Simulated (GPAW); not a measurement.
# How NbC (Niobocarbide) absorbs and reflects light

Aim: the dielectric function of NbC (Niobocarbide), and the optical constants that follow from it.

Main program and level: GPAW 26.7.0; DFT, PBE, plane-wave PAW (GPAW data sets), scalar-relativistic, RPA, optical limit.

### 1. The structure

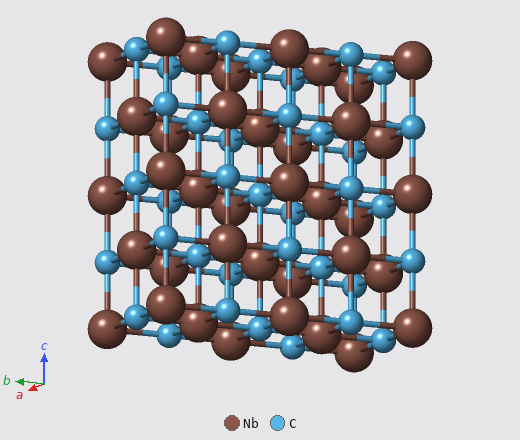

Start, viewed from a free direction; niobium brown, carbon blue. 1×2×2 cells are drawn. This picture shows the conventional cell, with its axes. Some periodic images of atoms are drawn too.

Structure file:

```cif
data_structure
_symmetry_space_group_name_H-M 'Fm-3m'
_symmetry_Int_Tables_number 225
_cell_length_a 4.4691
_cell_length_b 4.4691
_cell_length_c 4.4691
_cell_angle_alpha 90.000
_cell_angle_beta 90.000
_cell_angle_gamma 90.000
_cell_volume 89.26
loop_
_atom_site_label
_atom_site_type_symbol
_atom_site_symmetry_multiplicity
_atom_site_Wyckoff_symbol
_atom_site_fract_x
_atom_site_fract_y
_atom_site_fract_z
_atom_site_occupancy
Nb1 Nb 4 a 0.00000 0.00000 0.00000 1
C1 C 4 b 0.50000 0.00000 0.00000 1
```

### 2. Bands for the response

The response needs many more empty bands than the density does.

This step: DFT, PBE, plane-wave PAW (GPAW data sets), scalar-relativistic, bands at fixed density (GPAW 26.7.0).

The input, nscf.py:

```python
from ase.dft.bandgap import bandgap
from gpaw import GPAW, FermiDirac

calc = GPAW('gs.gpw').fixed_density(kpts={'size': (17, 17, 17), 'gamma': True}, nbands=29, convergence={'bands': 23},
                                    occupations=FermiDirac(0.05), txt='nscf.txt')
print('gap (eV)', bandgap(calc, output=None)[0])
print('direct gap (eV)', bandgap(calc, direct=True, output=None)[0])
print('top band over the Fermi level (eV)', min(calc.get_eigenvalues(kpt=k)[22] for k in range(len(calc.get_ibz_k_points()))) - calc.get_fermi_level())
calc.write('full.gpw', mode='all')
```

Run with:

```
> OMP_NUM_THREADS=1 python nscf.py
```

Numbers of over 12 decimals in the logs are rounded to 6 here.

The log of the run:

```text
Diagonalizing LCAO Hamiltonian
Converting LCAO to pw mode
convergence criteria:
- Maximum integral of absolute [eigenst]ate change: 4e-08 eV^2 / valence electron
maximum number of iterations: 150

SCF iterations
|iter     |      energy | eigst |  dens |
|iter:   1||             | +2.69 |       |
|iter:   2||             | +0.70 |       |
|iter:   3||             | -1.35 |       |
|iter:   4||             | -3.13 |       |
|iter:   5||             | -5.16 |       |
|iter:   6||             | -6.81 |       |
|iter:   7||             | -7.88c|       |
SCF steps: 7
  __  _  _
 | _ |_)|_||  |
 |__||  | ||/\| - 26.7.0

Versions:
  Python: 3.12.14
  ASE:    3.29.0
  Numpy:  2.5.5
  Scipy:  1.18.1
  Libxc:  7.0.0

Input parameters:
  mode=PW(ecut=500.0),
  convergence={'bands': 23},
  gpts=array([18, 18, 18]),
  kpts=MonkhorstPack(size=(17, 17, 17), gamma=True),
  maxiter=150,
  nbands=29,
  occupations=Occupations(name='fermi-dirac', width=0.05, fixmagmom=False),
  parallel={},
  xc=XC(name='PBE')

--- standard output ---
gap (eV) 0.0
direct gap (eV) 0.0
top band over the Fermi level (eV) 27.938847
```

Run time: 52 s. Hardware: 1 thread of Arm Neoverse V1, shared host; peak memory 0.2 GiB.

### 3. Dielectric function, RPA

Local fields let the induced charge screen the field inside the cell, which as a rule lowers ε, most along directions where the density is uneven.

This step: DFT, PBE, plane-wave PAW (GPAW data sets), scalar-relativistic, RPA, optical limit (GPAW 26.7.0).

The input, df.py:

```python
from gpaw.response.df import DielectricFunction

df = DielectricFunction('full.gpw', frequencies={'type': 'nonlinear', 'domega0': 0.03, 'omega2': 8},
                        ecut=50,
                        eta=0.15,
                        nbands=23,
                        rate=0.05,
                        txt='df.txt')
for direction in ['x']:
    df.get_dielectric_function(xc='RPA', direction=direction, filename=f'df_{direction}.csv')
```

Run with:

```
> OMP_NUM_THREADS=1 python df.py
```

The log of the run:

```text
Using integrator: PointIntegrator
NonLinearFrequencyDescriptor(from 0.000 to 89.005 eV, 530 points)
Nonperiodic BCs:  [False False False]
Using integrator: PointIntegrator
NonLinearFrequencyDescriptor(from 0.000 to 89.005 eV, 530 points)
Nonperiodic BCs:  [False False False]
Using integrator: PointIntegrator

Calculating chi0 body with:
    Ground state adapter containing:
    Number of spins: 1
    Number of kpoints: 4913
    Number of irreducible kpoints: 165
    Number of completely occupied states: 8
    Number of partially occupied states: 13

    Linear response parametrization:
    q_c: [0.0, 0.0, 0.0]
    Number of frequency points: 530
    Planewave cutoff: 50.0
    Number of bands: 23
    Number of planewaves: 15
    Broadening (eta): 0.15

Integrating chi0 body.

Symmetries of q_c:
    Direct symmetries (Uq -> q): 48
    Indirect symmetries (TUq -> q): 0
In total 48 allowed symmetries.

165 groups of equivalent kpoints. 96.641563% reduction.

Integral kind: spectral function

Calculating chi0 optical extensions with:
    Ground state adapter containing:
    Number of spins: 1
    Number of kpoints: 4913
    Number of irreducible kpoints: 165
    Number of completely occupied states: 8
    Number of partially occupied states: 13

    Linear response parametrization:
    Number of frequency points: 530
    Planewave cutoff: 50.0
    Number of bands: 23
    Number of planewaves: 15
    Broadening (eta): 0.15
Integrating chi0 head and wings.

Symmetries of q_c:
    Direct symmetries (Uq -> q): 48
    Indirect symmetries (TUq -> q): 0
In total 48 allowed symmetries.

165 groups of equivalent kpoints. 96.641563% reduction.

Integral kind: spectral function wings

Calculating drude chi0 with:
    Number of frequency points:530
    Plasma frequency decay rate: 0.05 eV

    Ground state adapter containing:
    Number of spins: 1
    Number of kpoints: 4913
    Number of irreducible kpoints: 165
    Number of completely occupied states: 8
    Number of partially occupied states: 13

Symmetries of q_c:
    Direct symmetries (Uq -> q): 48
    Indirect symmetries (TUq -> q): 0
In total 48 allowed symmetries.

165 groups of equivalent kpoints. 96.641563% reduction.

Integral kind: intraband
Plasma frequency:
[[5.87-0.j 0.  +0.j 0.  -0.j]
 [0.  +0.j 5.87-0.j 0.  -0.j]
 [0.  -0.j 0.  -0.j 5.87-0.j]]
```

The job ended after 18 s (1 thread; peak memory 0.23 GiB).

The Im ε, E ∥ x has structure finer than the step of the table below, so its rows give means over 1 eV, whole bins alone (the curve runs from 0.305 to 14.0 eV). Peaks (eV: height): 3.6: 15.0, 4.3: 15.3, 7.7: 11.1.

Sum at mesh points, not converged in k. Im ε, E ∥ x against photon energy; means over each step:

```tsv
photon energy (eV)	Im ε, E ∥ x
1	17.3
2	8.29
3	10.2
4	14.1
5	11.7
6	10.3
7	7.78
8	7.37
9	4.34
10	4.44
11	3.74
12	3.21
13	2.20
```

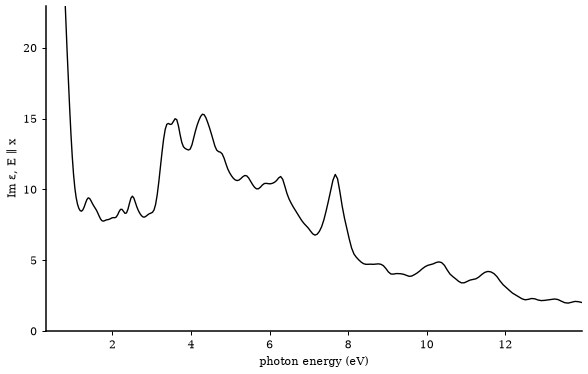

Im ε, E ∥ x, plotted against photon energy. Below 1 eV the curve runs off the scale.

Values under 1 per cm are given as 1; sum at mesh points, not converged in k. Table of absorption coefficient, E ∥ x by photon energy:

```tsv
photon energy (eV)	absorption coefficient, E ∥ x (1/cm)
1.01	5.1e5
1.99	3.1e5
3.02	3.8e5
3.98	8.2e5
4.98	1.2e6
6.02	1.4e6
6.99	1.5e6
8.03	2.0e6
9.02	1.7e6
10.03	1.7e6
11.03	1.8e6
12.02	2.2e6
13.00	1.8e6
```

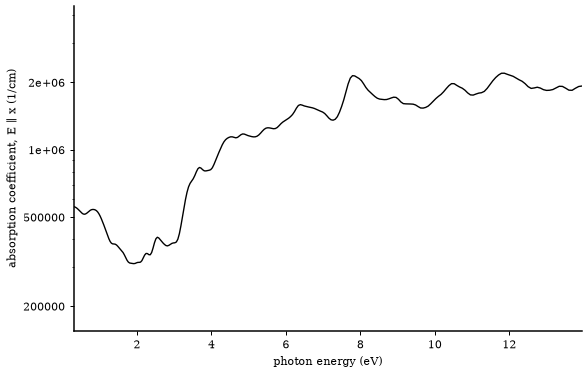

Absorption coefficient, E ∥ x against photon energy.

The loss function −Im 1/ε at q → 0, E ∥ x has structure finer than the step of the table below, so its rows give means over 0.5 eV, whole bins alone (the curve runs from 0.305 to 14.0 eV). Peaks (eV: height): 1.70: 0.126, 7.15: 0.147, 9.62: 0.242, 11.03: 0.254, 13.69: 0.367.

Sum at mesh points, not converged in k. Table of loss function −Im 1/ε at q → 0, E ∥ x by energy loss; means over each step:

```tsv
energy loss (eV)	loss function −Im 1/ε at q → 0, E ∥ x
1.0	0.0227
1.5	0.102
2.0	0.0983
2.5	0.0732
3.0	0.0532
3.5	0.0527
4.0	0.0627
4.5	0.0700
5.0	0.0880
5.5	0.0944
6.0	0.0955
6.5	0.103
7.0	0.135
7.5	0.110
8.0	0.105
8.5	0.164
9.0	0.193
9.5	0.230
10.0	0.213
10.5	0.195
11.0	0.245
11.5	0.219
12.0	0.204
12.5	0.270
13.0	0.323
13.5	0.341
```

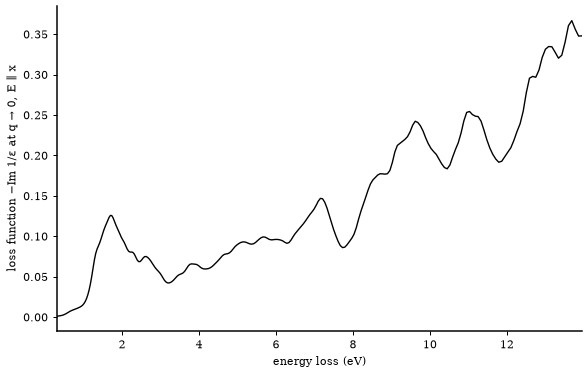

Loss function −Im 1/ε at q → 0, E ∥ x, plotted against energy loss.

The reflectivity at normal incidence, E ∥ x has structure finer than the step of the table below, so its rows give means over 1 eV, whole bins alone (the curve runs from 0.305 to 14.0 eV). Peaks (eV: height): 3.6: 43.9, 4.4: 46.1, 6.4: 46.5, 8.0: 55.1, 10.5: 42.6, 12.2: 48.1.

Sum at mesh points, not converged in k. Reflectivity at normal incidence, E ∥ x against photon energy; means over each step:

```tsv
photon energy (eV)	reflectivity at normal incidence, E ∥ x (%)
1	76.9
2	34.9
3	36.7
4	43.4
5	43.1
6	42.9
7	40.6
8	49.9
9	41.1
10	35.7
11	38.0
12	45.3
13	40.6
```

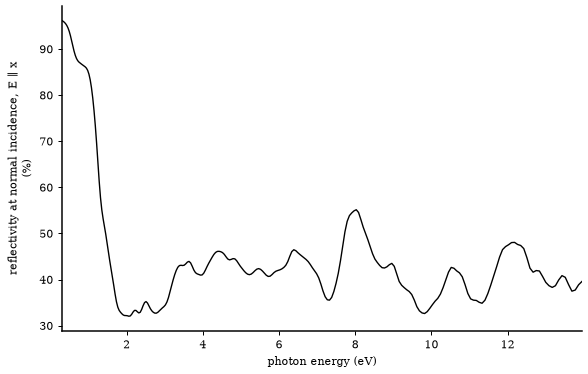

Reflectivity at normal incidence, E ∥ x, plotted against photon energy.

The Im ε, E ∥ x has structure finer than the step of the table below, so its rows give means over 0.5 eV, whole bins alone (the curve runs from 0.305 to 14.0 eV). Peaks (eV: height): without local fields 3.59: 15.0, 4.29: 15.2, 7.67: 11.0; with local fields 3.59: 15.0, 4.29: 15.3, 7.67: 11.1.

Sum at mesh points, not converged in k. Im ε, E ∥ x against photon energy; means over each step:

```tsv
photon energy (eV)	without local fields	with local fields
1.0	13.7	13.7
1.5	8.72	8.72
2.0	8.05	8.05
2.5	8.75	8.75
3.0	9.00	8.96
3.5	14.4	14.3
4.0	13.5	13.6
4.5	13.9	14.0
5.0	11.3	11.3
5.5	10.5	10.5
6.0	10.5	10.4
6.5	9.53	9.46
7.0	7.36	7.27
7.5	9.18	9.15
8.0	6.98	7.12
8.5	4.64	4.77
9.0	4.25	4.33
9.5	3.90	3.97
10.0	4.42	4.54
10.5	4.21	4.36
11.0	3.47	3.53
11.5	4.10	4.03
12.0	3.29	3.17
12.5	2.51	2.31
13.0	2.50	2.20
13.5	2.56	2.08
```

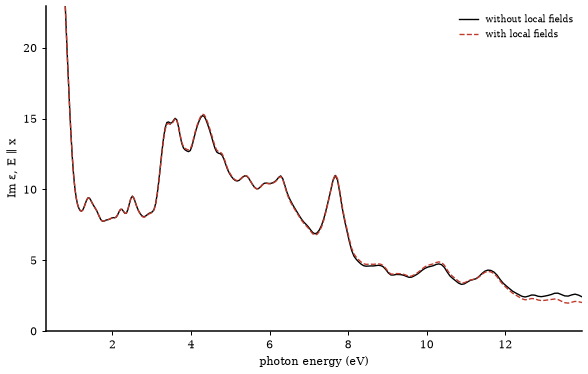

Im ε, E ∥ x, plotted against photon energy. Below 1 eV the curve runs off the scale.

At chosen wavelengths:

```tsv
wavelength (nm)	n	k	R (%)	1/α
1550	1.71	6.676	86.8	18 nm
800	1.90	2.294	44.4	28 nm
633	2.53	1.568	32.2	32 nm
532	2.89	1.439	32.8	29 nm
450	3.01	1.347	32.7	27 nm
405	3.42	1.252	35.2	26 nm
248	2.43	2.281	42.7	8.7 nm
```

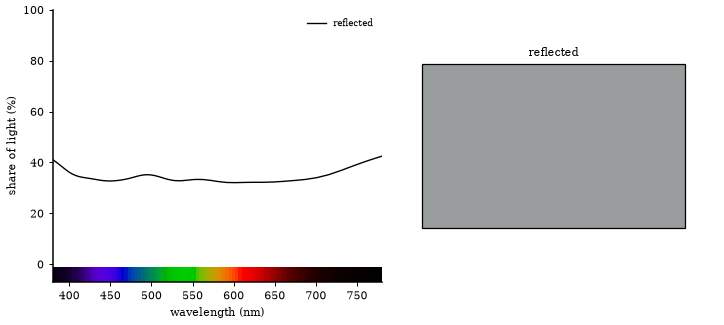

Light reflected across the visible range, with the colour that it makes of daylight (sRGB).

In reflection the computed colour is grey: x = 0.309, y = 0.329, luminous reflectivity 33 %.

### 4. What came out

**Reading.** At this level (PBE, RPA) NbC is a metal. The mesh is too coarse to trust the carriers' weight, the reflectivity or the colour to better than tens of per cent. In reflection the computed colour is grey: x = 0.309, y = 0.329, luminous reflectivity 33 %. The carriers' damping of 0.05 eV is typed, not computed; it shapes the response at the lowest energies. In this version of GPAW the matrix elements of the optical limit are incomplete, which can lower ε − 1 by up to a tenth where first-row anions or d states rule, and shift it by more in d metals. GPAW's carrier term has the form −ωp²/(ω + i·rate)², which damps like twice the rate and fails at low energy, so the curves leave the lowest energies out. The sum runs over mesh points 0.14 Å⁻¹ apart with no interpolation, so peaks are partly noise of the mesh, and the Drude plasma energy, a sum over the Fermi surface, isn't converged.

[Machine, clock and banner lines and Python warnings are left out of the logs.]

[Logs are printed without paths, hosts, clocks, repeated set-up lines and the standing remarks that a program may print on its own settings, such as how far it seeks lower states.]

[Hosts, paths, dates, database ids (printed as entryN), source tags and the programs' standing remarks are cut or masked in the printed files.]
